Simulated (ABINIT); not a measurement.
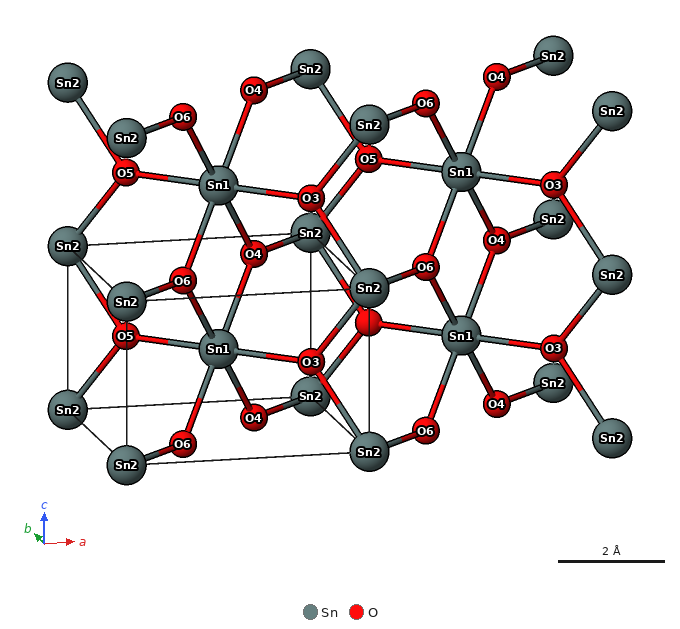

*The structure as given in the input (ball-and-stick view of the cell of the calculation, repeated 2 × 1 × 2, seen slightly off an axis; atoms are numbered from 1 in the order of the input). An atom can appear more than once, as a periodic image.*

Near neighbours in the periodic cell (some may lie outside the picture): Sn has 6 O at 2.05 to 2.06 Å; O has 3 Sn at 2.05 to 2.06 Å.

# G0W0 calculation of SnO₂ (part 1 of 3)

System: SnO₂ (P4₂/mnm, 6 atoms in the cell).
Method: Kohn-Sham DFT of a periodic cell, LDA, PseudoDojo NC SR LDA v0.4.1 standard, G0W0, no spin polarisation (ABINIT 10.8.3).

The structure derives from an entry of the Crystallography Open Database.

Input file
```
# Datasets
ndtset 4

# Pseudopotentials
pp_dirpath "./"
pseudos "Sn.upf, O.upf"

# Structure
acell 8.9535223785 8.9535223785 6.0216122961
rprim
     1.0000000000     0.0000000000     0.0000000000
     0.0000000000     1.0000000000     0.0000000000
     0.0000000000     0.0000000000     1.0000000000
ntypat 2
znucl 50 8
natom 6
typat 1 1 2 2 2 2
xred
            1/2            1/2            1/2
            0.0            0.0            0.0
   0.8071000000   0.1929000000            1/2
   0.6929000000   0.6929000000            0.0
   0.1929000000   0.8071000000            1/2
   0.3071000000   0.3071000000            0.0

# Plane-wave basis
ecut 35.0

# k points
kptopt 1
ngkpt 2 2 4
nshiftk 1
shiftk 0.0 0.0 0.0
istwfk *1

# Exchange and correlation
ixc 7

# Bands and occupations
occopt 1

# SCF cycle
nstep 80
diemac 6.0

# Output
iomode 3
prteig 0
prtebands 0

# Dataset 1: ground state
nband1 26
tolvrs1 1.0e-12
prtden1 1
prtwf1 0

# Dataset 2: empty bands at fixed density
iscf2 -2
getden2 1
nband2 192
nbdbuf2 16
tolwfr2 1.0e-12
nstep2 120
prtden2 0

# Dataset 3: screening
optdriver3 3
getwfk3 2
nband3 176
ecuteps3 6.5
ecutwfn3 21.0
inclvkb3 2
ppmodel3 1

# Dataset 4: self-energy
optdriver4 4
getwfk4 2
nband4 176
ecuteps4 6.5
ecutsigx4 35.0
ecutwfn4 35.0
symsigma4 1
getscr4 3
ppmodel4 1
gw_qprange4 0
```

Launched with:
```bash
mpirun --bind-to none -np 4 abinit run.abi > log 2>&1
```

Log
```
.Version 10.8.3 of ABINIT
 DATASET    1 : space group P4_2/m n m (#136); Bravais tP (primitive tetrag.)
================================================================================
 Values of the parameters that define the memory need for DATASET  1.
     intxc =       0    ionmov =       0      iscf =       7    lmnmax =       6
     lnmax =       6     mgfft =      48  mpssoang =       3    mqgrid =    3001
     natom =       6  nloc_mem =       1    nspden =       1   nspinor =       1
    nsppol =       1      nsym =      16    n1xccc =    2501    ntypat =       2
    occopt =       1   xclevel =       1
       mpw =        4808          nfft =       82944          nkpt =           9
================================================================================
================================================================================

 DATASET    2 : space group P4_2/m n m (#136); Bravais tP (primitive tetrag.)
================================================================================
 Values of the parameters that define the memory need for DATASET  2.
     intxc =       0    ionmov =       0      iscf =      -2    lmnmax =       6
     lnmax =       6     mgfft =      48  mpssoang =       3    mqgrid =    3001
     natom =       6  nloc_mem =       1    nspden =       1   nspinor =       1
    nsppol =       1      nsym =      16    n1xccc =    2501    ntypat =       2
    occopt =       1   xclevel =       1
       mpw =        4808          nfft =       82944          nkpt =           9
================================================================================
================================================================================

 DATASET    3 : space group P4_2/m n m (#136); Bravais tP (primitive tetrag.)
================================================================================
 Values of the parameters that define the memory need for DATASET  3.
     intxc =       0    ionmov =       0      iscf =       7    lmnmax =       6
     lnmax =       6     mgfft =      40  mpssoang =       3    mqgrid =    3001
     natom =       6  nloc_mem =       1    nspden =       1   nspinor =       1
    nsppol =       1      nsym =      16    n1xccc =    2501    ntypat =       2
    occopt =       1   xclevel =       1
       mpw =        2241          nfft =       43200          nkpt =           9
================================================================================
================================================================================

 DATASET    4 : space group P4_2/m n m (#136); Bravais tP (primitive tetrag.)
================================================================================
 Values of the parameters that define the memory need for DATASET  4.
     intxc =       0    ionmov =       0      iscf =       7    lmnmax =       6
     lnmax =       6     mgfft =      48  mpssoang =       3    mqgrid =    3001
     natom =       6  nloc_mem =       1    nspden =       1   nspinor =       1
    nsppol =       1      nsym =      16    n1xccc =    2501    ntypat =       2
    occopt =       1   xclevel =       1
       mpw =        4808          nfft =       82944          nkpt =           9
================================================================================
================================================================================

--------------------------------------------------------------------------------
------------- Echo of variables that govern the present computation ------------
--------------------------------------------------------------------------------
 -outvars: echo values of preprocessed input variables --------
            acell      8.9535223785E+00  8.9535223785E+00  6.0216122961E+00 Bohr
              amu      1.18710000E+02  1.59994000E+01
           diemac      6.00000000E+00
             ecut1     3.50000000E+01 Hartree
             ecut2     3.50000000E+01 Hartree
             ecut3     2.10000000E+01 Hartree
             ecut4     3.50000000E+01 Hartree
          ecuteps1     0.00000000E+00 Hartree
          ecuteps2     0.00000000E+00 Hartree
          ecuteps3     6.50000000E+00 Hartree
          ecuteps4     6.50000000E+00 Hartree
         ecutsigx1     0.00000000E+00 Hartree
         ecutsigx2     0.00000000E+00 Hartree
         ecutsigx3     0.00000000E+00 Hartree
         ecutsigx4     3.50000000E+01 Hartree
          ecutwfn1     0.00000000E+00 Hartree
          ecutwfn2     0.00000000E+00 Hartree
          ecutwfn3     2.10000000E+01 Hartree
          ecutwfn4     3.50000000E+01 Hartree
           getden1          0
           getden2          1
           getden3          0
           getden4          0
           getscr1          0
           getscr2          0
           getscr3          0
           getscr4          3
           getwfk1          0
           getwfk2          0
           getwfk3          2
           getwfk4          2
             iscf1          7
             iscf2         -2
             iscf3          7
             iscf4          7
              ixc           7
           jdtset        1    2    3    4
         kptrlatt        2    0    0      0    2    0      0    0    4
          kptrlen      1.79070448E+01
            natom           6
            nband1         26
            nband2        192
            nband3        176
            nband4        176
           nbdbuf1          0
           nbdbuf2         16
           nbdbuf3          0
           nbdbuf4          0
           ndtset           4
            ngfft1         48      48      36
            ngfft2         48      48      36
            ngfft3         40      40      27
            ngfft4         48      48      36
             nkpt           9
           npweps1          0
           npweps2          0
           npweps3        383
           npweps4        383
          npwsigx1          0
          npwsigx2          0
          npwsigx3          0
          npwsigx4       4749
            nstep1         80
            nstep2        120
            nstep3         80
            nstep4         80
             nsym          16
           ntypat           2
        optdriver1          0
        optdriver2          0
        optdriver3          3
        optdriver4          4
           prtden1          1
           prtden2          0
           prtden3          1
           prtden4          1
        prtebands           0
           prteig           0
            prtwf1          0
            prtwf2          1
            prtwf3          1
            prtwf4          1
          spgroup         136
           tolvrs1     1.00000000E-12
           tolvrs2     0.00000000E+00
           tolvrs3     0.00000000E+00
           tolvrs4     0.00000000E+00
           tolwfr1     0.00000000E+00
           tolwfr2     1.00000000E-12
           tolwfr3     0.00000000E+00
           tolwfr4     0.00000000E+00
            typat      1  1  2  2  2  2
           xangst      2.3689999984E+00  2.3689999984E+00  1.5932499989E+00
                       0.0000000000E+00  0.0000000000E+00  0.0000000000E+00
                       3.8240397974E+00  9.1396019938E-01  1.5932499989E+00
                       3.2829601978E+00  3.2829601978E+00  0.0000000000E+00
                       9.1396019938E-01  3.8240397974E+00  1.5932499989E+00
                       1.4550397990E+00  1.4550397990E+00  0.0000000000E+00
            xcart      4.4767611893E+00  4.4767611893E+00  3.0108061481E+00
                       0.0000000000E+00  0.0000000000E+00  0.0000000000E+00
                       7.2263879117E+00  1.7271344668E+00  3.0108061481E+00
                       6.2038956561E+00  6.2038956561E+00  0.0000000000E+00
                       1.7271344668E+00  7.2263879117E+00  3.0108061481E+00
                       2.7496267224E+00  2.7496267224E+00  0.0000000000E+00
             xred      5.0000000000E-01  5.0000000000E-01  5.0000000000E-01
                       0.0000000000E+00  0.0000000000E+00  0.0000000000E+00
                       8.0710000000E-01  1.9290000000E-01  5.0000000000E-01
                       6.9290000000E-01  6.9290000000E-01  0.0000000000E+00
                       1.9290000000E-01  8.0710000000E-01  5.0000000000E-01
                       3.0710000000E-01  3.0710000000E-01  0.0000000000E+00
            znucl       50.00000    8.00000

================================================================================

 chkinp: Checking input parameters for consistency, jdtset=   1.

 chkinp: Checking input parameters for consistency, jdtset=   2.

 chkinp: Checking input parameters for consistency, jdtset=   3.

 chkinp: Checking input parameters for consistency, jdtset=   4.

================================================================================
== DATASET  1 ==================================================================

--- !DatasetInfo
iteration_state: {dtset: 1, }
dimensions: {natom: 6, nkpt: 9, mband: 26, nsppol: 1, nspinor: 1, nspden: 1, mpw: 4808, }
cutoff_energies: {ecut:  35.0, pawecutdg:  -1.0, }
electrons: {nelect:   5.20000000E+01, charge:   0.00000000E+00, occopt:   1.00000000E+00, tsmear:   1.00000000E-02, }
meta: {optdriver: 0, ionmov: 0, optcell: 0, iscf: 7, paral_kgb: 0, }
...

 Exchange-correlation functional for the present dataset will be:
  LDA: Perdew-Wang 92 LSD fit to Ceperley-Alder data - ixc=7
  J.P.Perdew and Y.Wang, PRB 45, 13244 (1992)

 Real(R)+Recip(G) space primitive vectors, cartesian coordinates (Bohr,Bohr^-1):
 R(1)=  8.9535224  0.0000000  0.0000000  G(1)=  0.1116879  0.0000000  0.0000000
 R(2)=  0.0000000  8.9535224  0.0000000  G(2)=  0.0000000  0.1116879  0.0000000
 R(3)=  0.0000000  0.0000000  6.0216123  G(3)=  0.0000000  0.0000000  0.1660685
 Unit cell volume ucvol=  4.8272594E+02 bohr^3
 Angles (23,13,12)=  9.00000000E+01  9.00000000E+01  9.00000000E+01 degrees

 getcut: wavevector=  0.0000  0.0000  0.0000  ngfft=  48  48  36
         ecut(hartree)=     35.000   => boxcut(ratio)=   2.01302

--- Pseudopotential description ------------------------------------------------
- pspini: atom type   1  psp file is ./Sn.upf
  50.00000  14.00000  180309                  znucl, zion, pspdat
12 -1012 2 -1 1608                            pspcod,pspxc,lmax,lloc,mmax
     nproj     2     2     2

- pspini: atom type   2  psp file is ./O.upf
   8.00000   6.00000  201201                  znucl, zion, pspdat
12 -1012 2 -1 926                             pspcod,pspxc,lmax,lloc,mmax
     nproj     2     2     1

   4.68332242E+03                                ecore*ucvol(ha*bohr**3)
--------------------------------------------------------------------------------

================================================================================

--- !BeginCycle
iteration_state: {dtset: 1, }
solver: {iscf: 7, nstep: 80, nline: 4, wfoptalg: 0, }
tolerances: {tolvrs: 1.00E-12, }
...

     iter   Etot(hartree)      deltaE(h)  residm     vres2
 ETOT  1  -221.57175167337    -2.216E+02 3.293E-01 4.656E+02
 ETOT  2  -223.13009634771    -1.558E+00 2.078E-02 1.930E+02
 ETOT  3  -223.22242379688    -9.233E-02 1.460E-02 3.694E+01
 ETOT  4  -223.23693632815    -1.451E-02 2.901E-03 6.665E+00
 ETOT  5  -223.24007581700    -3.139E-03 9.890E-04 4.370E-02
 ETOT  6  -223.24028293049    -2.071E-04 2.239E-04 2.637E-02
 ETOT  7  -223.24035710025    -7.417E-05 1.091E-04 3.874E-04
 ETOT  8  -223.24038013024    -2.303E-05 3.214E-05 5.762E-06
 ETOT  9  -223.24038874263    -8.612E-06 1.683E-05 2.058E-06
 ETOT 10  -223.24039210006    -3.357E-06 4.881E-06 2.635E-07
 ETOT 11  -223.24039342756    -1.328E-06 2.629E-06 1.610E-07
 ETOT 12  -223.24039395778    -5.302E-07 7.674E-07 7.741E-09
 ETOT 13  -223.24039417072    -2.129E-07 4.144E-07 8.386E-11
 ETOT 14  -223.24039425662    -8.589E-08 1.221E-07 3.813E-10
 ETOT 15  -223.24039429132    -3.470E-08 6.529E-08 8.810E-11
 ETOT 16  -223.24039430540    -1.408E-08 1.959E-08 1.814E-11
 ETOT 17  -223.24039431111    -5.707E-09 1.035E-08 2.612E-11
 ETOT 18  -223.24039431344    -2.329E-09 3.212E-09 3.003E-11
 ETOT 19  -223.24039431439    -9.499E-10 1.728E-09 8.735E-12
 ETOT 20  -223.24039431477    -3.837E-10 5.481E-10 4.897E-12
 ETOT 21  -223.24039431492    -1.542E-10 3.074E-10 7.040E-12
 ETOT 22  -223.24039431499    -6.770E-11 9.578E-11 1.652E-12
 ETOT 23  -223.24039431502    -2.777E-11 5.537E-11 3.147E-13

 At SCF step   23       vres2   =  3.15E-13 < tolvrs=  1.00E-12 =>converged.

 Cartesian components of stress tensor (hartree/bohr^3)
  sigma(1 1)=  8.47327806E-05  sigma(3 2)=  0.00000000E+00
  sigma(2 2)=  8.47327806E-05  sigma(3 1)=  0.00000000E+00
  sigma(3 3)=  4.38633957E-05  sigma(2 1)=  0.00000000E+00
```
